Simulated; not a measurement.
## LiCaF3 (Pm-3m): a soft mode frozen in

Which phase does LiCaF3 (Pm-3m) fall into along its unstable mode, and how much energy does it gain?

Method: DFT PBE+D3(BJ), scalar-relativistic, plane waves, PAW.

**1. The structure**

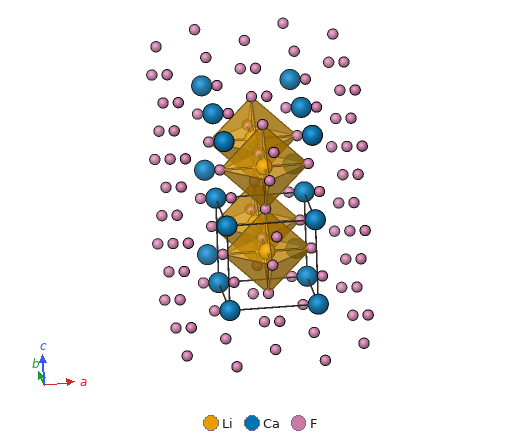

Start, viewed slightly off an axis; lithium orange, calcium blue, fluorine pink. 1×2×2 cells are drawn. Some periodic images of atoms are drawn too.

**2. Linear response at the zone centre**

The cell comes from relaxations at this level that are not shown. The zone centre is the only wavevector solved here; it holds the modes that light can see, as far as symmetry allows. The response to a homogeneous field gives the Born charges and the dielectric tensor, and its change with displacement the Raman tensors.

Input file input.yaml:

```yaml
crystal:
  lattice:
    - [3.7200041892, 0.0, 0.0]
    - [0.0, 3.7200041892, 0.0]
    - [0.0, 0.0, 3.7200041892]
  atoms:
    - { symbol: Li, position: [0.5, 0.5, 0.5] }
    - { symbol: Ca, position: [0.0, 0.0, 0.0] }
    - { symbol: F, position: [0.0, 0.5, 0.5] }
    - { symbol: F, position: [0.5, 0.5, 0.0] }
    - { symbol: F, position: [0.5, 0.0, 0.5] }
kpoints:
  mp_grid: { grid: [8, 8, 8] }
hamiltonian:
  xc: pbe
  dispersion: d3bj
scf:
  occupations: { method: fixed }
output:
  eigenvalues: true
phonons:
  method: dfpt
  dielectric: true
  rigid_motions: translations
  raman: true
```

Run with:

```
> dft run input.yaml --threads 4 --pin off --max-ram 7168MiB --backend cpu --events-out ev --progress --plain --runs-dir out
```

Numbers of over 12 decimals in the logs are rounded to 6 here.

Log:

```text
Engine: dft, aarch64-unknown-linux-gnu
Pseudopotentials: kind: paw
Pseudopotential: Li, paw, valence charge 3, recommended cutoff 420 eV (normal), Li.paw
Pseudopotential: Ca, paw, valence charge 10, recommended cutoff 420 eV (normal), Ca.paw
Pseudopotential: F, paw, valence charge 7, recommended cutoff 420 eV (normal), F.paw
Functional definition: PBE
  parameter kappa = 0.804
  parameter beta = 0.066725
  exchange = pbe_x(kappa = kappa, mu = beta*pi^2/3)
  correlation = pbe_c(beta = beta)
Crystal: 5 atoms, lattice volume = 51.479 Å³
Basis set: ecut = 420 eV, 1021 PW (Γ), exchange–correlation on 50×50×50 points (8 copies of the dense FFT grid, shifted against one another)
Bands: 22, of which v1, the nominal top of the filled ones, is band 17 counted from 1 (16 counted from 0)
Symmetry: 48 space group operations
k-points: 170 of 512 (irreducible under 2 space group operations, time reversal used)
Non-local potential: Li, projectors of the file, l = 0: 3, l = 1: 2, l = 2: 1
Non-local potential: Ca, projectors of the file, l = 0: 3, l = 1: 2, l = 2: 2
Non-local potential: F, projectors of the file, l = 0: 2, l = 1: 2, l = 2: 1
PAW form: soft (Blöchl's): semilocal exchange-correlation on the pseudo side does not see the compensation charge
PAW one-centre angular grid: Li, 110 points (default); XC on 64 Gauss nodes
PAW one-centre angular grid: Ca, 110 points (default); XC on 64 Gauss nodes
PAW one-centre angular grid: F, 110 points (default); XC on 64 Gauss nodes
Initial density: superposition of atomic densities (neutral atoms: chi_scale 0, normalization atom), corrected by the library's trained network
Initial wavefunctions: pseudopotential atomic-orbital guess
Functional: x = pbe(κ = 0.804, μ = 0.219515), c = pbe(β = 0.066725)
SCF iter   1: F=—  HF=-4455.952724 eV  |F-HF|=—  |Δ(HF+E_count)|=         —  Δρ=1.88e-3  dr2=9.82e-4  ethr=1.77e-3  ⟨swp⟩=4.6  Hψ=17241  notcnv=0  defer=381
preconditioner: auto → Resta (q_TF=auto, 2.546 Å⁻¹)  ε∞=3.8  [insulator: Δε(μ)=6.535 eV  Ē_g=16.815 eV  n_scr=18 (ndim 8)  ℏωp=28.3 eV  f_vac=0.005  ε∞_Penn≈3.8]
SCF iter   2: F=—  HF=-4455.952677 eV  |F-HF|=—  |Δ(HF+E_count)|=   4.70e-5  Δρ=9.93e-4  dr2=5.76e-4  ethr=2.89e-6  ⟨swp⟩=2.1  Hψ=6853  notcnv=0  defer=501
SCF iter   3: F=—  HF=-4455.952771 eV  |F-HF|=—  |Δ(HF+E_count)|=   9.43e-5  Δρ=9.26e-4  dr2=2.67e-4  ethr=1.69e-6  ⟨swp⟩=2.2  Hψ=6498  notcnv=0  defer=498
SCF iter   4: F=—  HF=-4455.952696 eV  |F-HF|=—  |Δ(HF+E_count)|=   7.50e-5  Δρ=1.40e-4  dr2=1.50e-5  ethr=7.87e-7  ⟨swp⟩=2.1  Hψ=5792  notcnv=0  defer=364
SCF iter   5: F=—  HF=-4455.952695 eV  |F-HF|=—  |Δ(HF+E_count)|=   5.93e-7  Δρ=4.52e-5  dr2=1.05e-6  ethr=4.40e-8  ⟨swp⟩=3.0  Hψ=7348  notcnv=0  defer=199
SCF iter   6: F=—  HF=-4455.952697 eV  |F-HF|=—  |Δ(HF+E_count)|=   1.47e-6  Δρ=9.20e-6  dr2=2.27e-8  ethr=3.09e-9  ⟨swp⟩=2.0  Hψ=6382  notcnv=0  defer=204
SCF iter   7: F=—  HF=-4455.952697 eV  |F-HF|=—  |Δ(HF+E_count)|=   2.82e-8  Δρ=8.35e-7  dr2=2.76e-10  ethr=6.68e-11  ⟨swp⟩=2.0  Hψ=6460  notcnv=0  defer=204
SCF iter   8: F=-4455.952697 eV  HF=-4455.952697 eV  |F-HF|=2.55e-11  |Δ(HF+E_count)|=  3.56e-10  Δρ=2.49e-7  dr2=3.46e-11  ethr=1.00e-12  ⟨swp⟩=11.2  Hψ=22474  notcnv=0
SCF 1 converged in 8 iterations: F = -4455.952697 eV  dr2 = 3.46e-11
  greatest PAW one-centre occupation: 1.000 electrons in one spin orbital (limit 2), on the Li atom at site 0 (counted from 0), in its partial waves of l = 0
DFPT response loops at Γ: preconditioner auto → none (the input reference at scf.mixing.eps_inf says where Resta's filter doesn't serve); β = 0.50; Broyden in place of MSR1
── the response to a field inside a basis, on 8×8×8 k-points: an SCF that follows is theirs, and a resumed run solves both again ──
Bands: 18, of which v1, the nominal top of the filled ones, is band 17 counted from 1 (16 counted from 0)
k-points: 20 of 512
Initial density: handed on by an earlier stage of this run
Initial wavefunctions: pseudopotential atomic-orbital guess (no wavefunctions were taken with the density)
Eigensolver: Dense (20 Hₖ)
SCF iter   1: F=—  HF=-4455.949998 eV  |F-HF|=—  |Δ(HF+E_count)|=         —  Δρ=6.64e-4  dr2=4.07e-5  ethr=1.00e-1
preconditioner: auto → Resta (q_TF=auto, 2.546 Å⁻¹)  ε∞=4.0  [insulator: Δε(μ)=6.727 eV  Ē_g=16.288 eV  n_scr=18 (ndim 8)  ℏωp=28.3 eV  f_vac=0.002  ε∞_Penn≈4.0]
SCF iter   2: F=—  HF=-4455.949993 eV  |F-HF|=—  |Δ(HF+E_count)|=   5.09e-6  Δρ=2.50e-4  dr2=9.95e-6  ethr=1.20e-7
SCF iter   3: F=—  HF=-4455.949994 eV  |F-HF|=—  |Δ(HF+E_count)|=   1.14e-6  Δρ=1.18e-4  dr2=1.64e-6  ethr=2.93e-8
SCF iter   4: F=—  HF=-4455.949994 eV  |F-HF|=—  |Δ(HF+E_count)|=   3.30e-7  Δρ=4.43e-6  dr2=4.94e-9  ethr=4.82e-9
SCF iter   5: F=—  HF=-4455.949994 eV  |F-HF|=—  |Δ(HF+E_count)|=   3.79e-9  Δρ=6.22e-7  dr2=2.29e-10  ethr=1.45e-11
SCF iter   6: F=-4455.949994 eV  HF=-4455.949994 eV  |F-HF|=4.55e-12  |Δ(HF+E_count)|=  5.91e-11  Δρ=1.39e-7  dr2=1.39e-11  ethr=1.00e-12
SCF 1 converged in 6 iterations: F = -4455.949994 eV  dr2 = 1.39e-11
DFPT response loops at Γ: mixed as the last ones told, above
DFPT response loops at Γ: mixed as the last ones told, above
DFPT response loops at Γ: mixed as the last ones told, above
SCF converged after 8 iterations
Free energy (F): -4455.952697 eV
Harris-Foulkes:  -4455.952697 eV  (|F-HF|=2.55e-11)
Internal energy: -4455.952697 eV  (E = F + TS)
E sigma→0 (E₀):  -4455.952697 eV
Fermi energy:    4.331877 eV
--- Per-component energies (eV) ---
  E_band       = -263.873452
  E_kinetic    = 924.389596
  E_local      = -2194.379450  (includes V_loc(G=0)·N_el)
  E_nonlocal   = 250.491228
  E_hartree    = 763.919490
  E_xc         = -390.870620
  E_vxc        = -496.454817  (∫ρ·V_xc dr)
  E_paw        = -1481.306525  (= ΣΔE_a)
  E_vpaw       = -275.765045  (= ΣTr[D̂ρ^β])
  E_aug_tail   = 0.006218  (compensation charges beyond the density's cutoff)
  E_ewald      = -2327.305545
  E_disp       = -0.897088  (pairwise vdW)
  E_smearing   = -0.000000  (= −TS)
  E_closure    = 0.000000  (closes the sum)
  Σ components = -4455.952697   (vs F -4455.952697, Δ=0.00e0)
--- Band table (eV; the first three rows and the last of 170) ---
  k-point 0: bands = [... 13 lower, 3.4745, 4.2156, 4.2156, 4.2156, 10.8942, 10.8942, 11.4632, 12.5407, ... 1 higher]
  k-point 1: bands = [... 13 lower, 3.4221, 4.0654, 4.1689, 4.1689, 11.0618, 11.0661, 11.7852, 12.5623, ... 1 higher]
  k-point 2: bands = [... 13 lower, 3.2928, 3.7061, 4.0557, 4.0557, 11.4596, 11.4926, 12.6153, 12.6805, ... 1 higher]
  k-point 169: bands = [... 13 lower, 4.2043, 4.3319, 4.3319, 4.3319, 11.9420, 11.9420, 11.9420, 13.3705, ... 1 higher]
--- Phonons (Γ-DFPT): 4 representative perturbations + reference, on 170 of 512 k-points (Σ response iterations 15) ---
  k mesh reduced under 2 symmetry operations, with k and −k counted as one. Each operation leaves every solved perturbation unchanged. A smaller set is not considered because the run solves the response to a homogeneous field
  ASR residual: 4.720e-3 → 0.000e0 eV/Å²; symmetrization residual: 1.071e-6 eV/Å²
  pairwise dispersion correction: d3bj (s6 = 1.0, s8 = 0.7875, a1 = 0.4289, a2_bohr = 4.4407), with the weights of each atom's references fixed at the reference crystal's, and the forces and stress that the weights' published response gives there kept as a pressure on the atom's counted neighbours (hamiltonian.dispersion)
  ASR residual per site (eV/Å²): 4.72e-3 6.72e-5 4.18e-3 4.18e-3 4.18e-3
  Γ frequencies (cm⁻¹): -68.85 -68.85 -68.85 0.00 0.00 0.00 130.88 130.88 130.88 372.15 372.15 372.15 567.27 567.27 567.27
  ε∞ (high-frequency dielectric tensor):
        2.445607    -0.000000     0.000000
        0.000000     2.445607    -0.000000
        0.000000     0.000000     2.445607
  softest optical mode at Γ: -68.85 cm⁻¹; the repairs (sum rule, projections) moved no ω² at Γ by more than (13.62 cm⁻¹)²
  Born effective charges Z* (e; rows j = field, columns β = displacement):
    site 0:
         0.97967    0.00000   -0.00000
        -0.00000    0.97967    0.00000
         0.00000   -0.00000    0.97967
    site 1:
         2.52667    0.00000    0.00000
        -0.00000    2.52667    0.00000
         0.00000   -0.00000    2.52667
    site 2:
        -1.07121   -0.00000    0.00000
         0.00000   -1.21757    0.00000
         0.00000   -0.00000   -1.21757
    site 3:
        -1.21757    0.00000    0.00000
         0.00000   -1.21757    0.00000
         0.00000    0.00000   -1.07121
    site 4:
        -1.21757    0.00000    0.00000
        -0.00000   -1.07121    0.00000
         0.00000   -0.00000   -1.21757
  Z* charge neutrality: 1.465e-4 e pre-enforcement
  k-mesh period / interband length: 29.8 Å / 0.85 Å = 35.05 at k = (0.0000, 0.0000, 0.0000), direct gap 6.679 eV — 14 or more, which is no proof of convergence
  Raman tensors (in the event stream and the table raman_tensors.tsv): an entry may err by 2.7e-4 Å², one of the second-order susceptibility by 1.0e-19 pm/V (basis, points and sum rule); their sum over the sites missed zero by 3.590e-21 Å² ahead of its enforcement
  optical modes at Γ without the LO–TO term, one row a degenerate level:
      ω (cm⁻¹)  modes    IR ((D/Å)²/amu)  static Raman (Å⁴/amu)  depolarisation
        -68.85      3            22.4438                 0.0000               —
        130.88      3             0.0000                 0.0000               —
        372.15      3             2.2206                 0.0000               —
        567.27      3            10.9138                 0.0000               —
  optical modes at Γ + LO–TO along q̂ = [1.0000, 0.0000, 0.0000]:
      ω (cm⁻¹)  modes    IR ((D/Å)²/amu)  static Raman (Å⁴/amu)  depolarisation
        -68.85      2            14.9626                 0.0000               —
        130.88      3             0.0000                 0.0000               —
        284.94      1             2.6773                 0.0000               —
        372.15      2             1.4804                 0.0000               —
        398.99      1             1.6250                 0.0000               —
        567.27      2             7.2758                 0.0000               —
        645.04      1             7.5571                 0.0000               —
  optical modes at Γ + LO–TO along q̂ = [0.0000, 1.0000, 0.0000]:
      ω (cm⁻¹)  modes    IR ((D/Å)²/amu)  static Raman (Å⁴/amu)  depolarisation
        -68.85      2            14.9626                 0.0000               —
        130.88      3             0.0000                 0.0000               —
        284.94      1             2.6773                 0.0000               —
        372.15      2             1.4804                 0.0000               —
        398.99      1             1.6250                 0.0000               —
        567.27      2             7.2758                 0.0000               —
        645.04      1             7.5571                 0.0000               —
  optical modes at Γ + LO–TO along q̂ = [0.0000, 0.0000, 1.0000]:
      ω (cm⁻¹)  modes    IR ((D/Å)²/amu)  static Raman (Å⁴/amu)  depolarisation
        -68.85      2            14.9626                 0.0000               —
        130.88      3             0.0000                 0.0000               —
        284.94      1             2.6773                 0.0000               —
        372.15      2             1.4804                 0.0000               —
        398.99      1             1.6250                 0.0000               —
        567.27      2             7.2758                 0.0000               —
        645.04      1             7.5571                 0.0000               —
```

The job ended after 4.3 min (4 threads of Arm Neoverse N1, shared host; peak memory 0.95 GiB; 13 min of CPU time).

The column dr2 measures how far the density is from self-consistency, as an energy; F and HF (Harris–Foulkes) agree once it is small.

Numbers from this step:

| Quantity | Value |
| --- | --- |
| gap on the k-mesh | 6.562 eV |
| volume per atom | 10.30 Å³ |
| sum-rule residual before enforcement | 0.004720 eV/Å² |
| miss of the charge sum rule | 1.46e-4 e |
| point group | m-3m |
| highest optical mode at the zone centre (no LO-TO term) | 567.3 cm⁻¹ |
| lowest optical zone-centre mode | -68.85 cm⁻¹ |
| mean high-frequency dielectric constant | 2.446 |
| largest Born charge (third of the trace) | 2.527 e |
| top of the zone-centre spectrum with the field | 645.0 cm⁻¹ |

Without the LO-TO term. Patterns of degenerate modes are one choice out of their space. Modes at Γ, with each element's share of the kinetic energy (negative means imaginary):

```csv
mode,frequency (cm⁻¹),symmetry,Li %,Ca %,F %
1,-68.8,T1u,1,59,40
2,-68.8,T1u,1,59,40
3,-68.8,T1u,1,59,40
4,0.0,acoustic,7,39,55
5,0.0,acoustic,7,39,55
6,0.0,acoustic,7,39,55
7,130.9,T2u,0,0,100
8,130.9,T2u,0,0,100
9,130.9,T2u,0,0,100
10,372.1,T1u,25,2,73
11,372.1,T1u,25,2,72
12,372.1,T1u,25,2,72
13,567.3,T1u,67,0,33
14,567.3,T1u,67,0,33
15,567.3,T1u,67,0,33
```

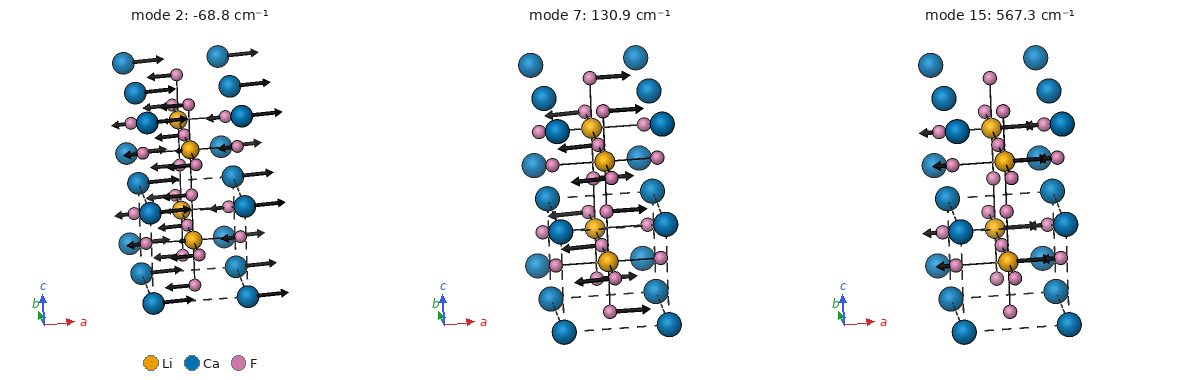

Displacement patterns of modes 2, 7 and 15 at Γ; arrows are exaggerated. 1×2×2 cells are drawn. Some periodic images of atoms are drawn too.

Before it was imposed, the acoustic sum rule was missed by 0.0047 eV/Å² and the charge sum rule by 1.5e-4 e. Small misses are needed for a sound result but don't prove that mesh and cutoff are converged. The lowest optical mode is imaginary, 68.8i cm⁻¹, so the energy falls along it.

**3. The mode frozen in, largest atomic shift 0 Å**

The mode followed lies at Γ with frequency 68.8i cm⁻¹ and is 3-fold degenerate, the softest among the wavevectors solved. At small amplitude the distorted cell has space group no. 160 by a symmetry search on the positions. The undistorted cell that holds it gives the zero of energy on the same k mesh.

Edit input.yaml of step 2 so:

```diff
@@ -17,9 +17,6 @@
 scf:
-  occupations: { method: fixed }
+  occupations: { method: gaussian, width: 0.02 }
 output:
+  forces: true
+  stress: true
   eigenvalues: true
-phonons:
-  method: dfpt
-  dielectric: true
-  rigid_motions: translations
-  raman: true
```

Log:

```text
[...]
Crystal: 5 atoms, lattice volume = 51.479 Å³
Basis set: ecut = 420 eV, 1021 PW (Γ), exchange–correlation on 50×50×50 points (8 copies of the dense FFT grid, shifted against one another)
Bands: 22, of which v1, the nominal top of the filled ones, is band 17 counted from 1 (16 counted from 0)
Symmetry: 48 space group operations
[...]
k-points: 35 of 512
[...]
--- Band table (eV; the first three rows and the last of 35) ---
  k-point 0: bands = [... 13 lower, 3.4745, 4.2156, 4.2156, 4.2156, 10.8943, 10.8943, 11.4632, 12.5408]
  k-point 1: bands = [... 13 lower, 3.4220, 4.0654, 4.1688, 4.1688, 11.0619, 11.0662, 11.7853, 12.5624]
  k-point 2: bands = [... 13 lower, 3.2927, 3.7061, 4.0557, 4.0557, 11.4597, 11.4927, 12.6154, 12.6806]
  k-point 34: bands = [... 13 lower, 4.2043, 4.3318, 4.3318, 4.3318, 11.9421, 11.9421, 11.9421, 13.3705]
[key lines of the parts left out:]
SCF converged after 7 iterations
Free energy (F): -4455.952697 eV
Fermi energy:    7.613072 eV
P = ⅓ Tr σ = -0.0051 GPa (-0.051 kbar)
```

Elapsed: 2.6 s, on 4 threads; peak memory 0.32 GiB; 4.8 s of CPU time.

Numbers from this step:

- pressure: -0.005114 GPa
- energy from the undistorted cell: 0 meV/atom

At this level the gap is 6.56 eV on the k-mesh of the self-consistent run, which can miss the band edges.

**4. The mode frozen in, largest atomic shift 0.14 Å**

The atoms are moved along the unstable eigenvector, the largest shift by 0.14 Å, with the cell fixed.

input.yaml, the sections that differ from step 3:

```yaml
crystal:
  lattice:
    - [3.7200041892, 0.0, 0.0]
    - [0.0, 3.7200041892, 0.0]
    - [0.0, 0.0, 3.7200041892]
  atoms:
    - { symbol: Li, position: [0.4947359773, 0.5052640227, 0.5052640227] }
    - { symbol: Ca, position: [0.0217282115, -0.0217282115, -0.0217282115] }
    - { symbol: F, position: [-0.0100823136, 0.5169157133, 0.5169157133] }
    - { symbol: F, position: [0.4830842867, 0.5169157133, 0.0100823136] }
    - { symbol: F, position: [0.4830842867, 0.0100823136, 0.5169157133] }
# kpoints, hamiltonian, scf, output: as in step 3
```

Log:

```text
[...]
Crystal: 5 atoms, lattice volume = 51.479 Å³
Basis set: ecut = 420 eV, 1021 PW (Γ), exchange–correlation on 50×50×50 points (8 copies of the dense FFT grid, shifted against one another)
Bands: 22, of which v1, the nominal top of the filled ones, is band 17 counted from 1 (16 counted from 0)
Symmetry: 6 space group operations
[...]
k-points: 65 of 512 (time reversal used)
[...]
--- Band table (eV; the first three rows and the last of 65) ---
  k-point 0: bands = [... 13 lower, 3.4441, 4.1642, 4.1642, 4.1742, 11.0893, 11.0893, 11.4433, 12.6557]
  k-point 1: bands = [... 13 lower, 3.3867, 4.0154, 4.1193, 4.1293, 11.2275, 11.2418, 11.7590, 12.6993]
  k-point 2: bands = [... 13 lower, 3.2710, 3.6577, 4.0080, 4.0214, 11.5876, 11.6122, 12.5719, 12.7677]
  k-point 64: bands = [... 13 lower, 4.1537, 4.2407, 4.2407, 4.3016, 12.0092, 12.0928, 12.0928, 13.4903]
[key lines of the parts left out:]
SCF converged after 7 iterations
Free energy (F): -4455.956433 eV
Fermi energy:    7.695412 eV
P = ⅓ Tr σ = 1.2283 GPa (12.283 kbar)
```

Run time: 11 s. Hardware: 4 threads; peak memory 0.38 GiB; 15 s of CPU time.

Numbers from this step:

- pressure: 1.228 GPa
- gap on the k-mesh: 6.788 eV
- energy from the undistorted cell: -0.747 meV/atom

The energy, extrapolated to zero smearing, is -0.75 meV/atom against the undistorted cell.

The run ends at a pressure of 1.23 GPa, with forces up to 0.029 eV/Å.

**5. Energy along the mode, all amplitudes (two of the runs are shown above)**

An imaginary frequency means negative curvature, so the energy should fall and then rise again as anharmonic terms take over.

This step gave:

```yaml
depth_at_the_lowest_point_sampled: 0.747 meV/atom
largest_atomic_shift_at_that_point: 0.14 Å
```

Table of energy from the parent by largest atomic shift:

```csv
largest atomic shift (Å),energy from the parent (meV/atom)
0.000,0
0.040,-0.178
0.080,-0.588
0.140,-0.747
0.220,3.91
0.320,31.9
```

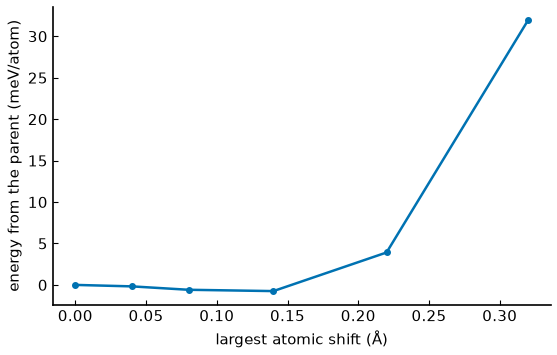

Energy from the parent, plotted against largest atomic shift.

Displacement at unit largest shift by atom:

```csv
atom,x (Å),y (Å),z (Å),size
Li1,-0.140,0.140,0.140,0.242
Ca2,0.577,-0.577,-0.577,0.999
F3,-0.268,0.449,0.449,0.689
F4,-0.449,0.449,0.268,0.689
F5,-0.449,0.268,0.449,0.689
```

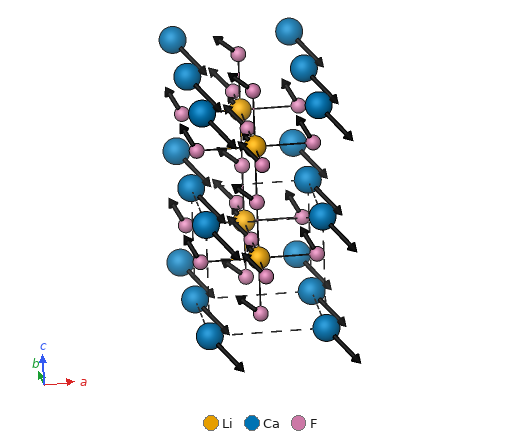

Displacement at unit largest shift as arrows, the longest 0.999 Å. 1×2×2 cells are drawn. Some periodic images of atoms are drawn too.

The lowest of the steps tried is at 0.14 Å, 0.747 meV/atom below the parent; the bottom of the well need not coincide with a step.

(Part 1 of 3 ends here.)

[Logs are printed without paths, hosts, clocks, repeated set-up lines and the standing remarks that a program may print on its own settings, such as how far it seeks lower states.]

[Hosts, paths, dates, database ids (printed as entryN), source tags and the programs' standing remarks are cut or masked in the printed files.]
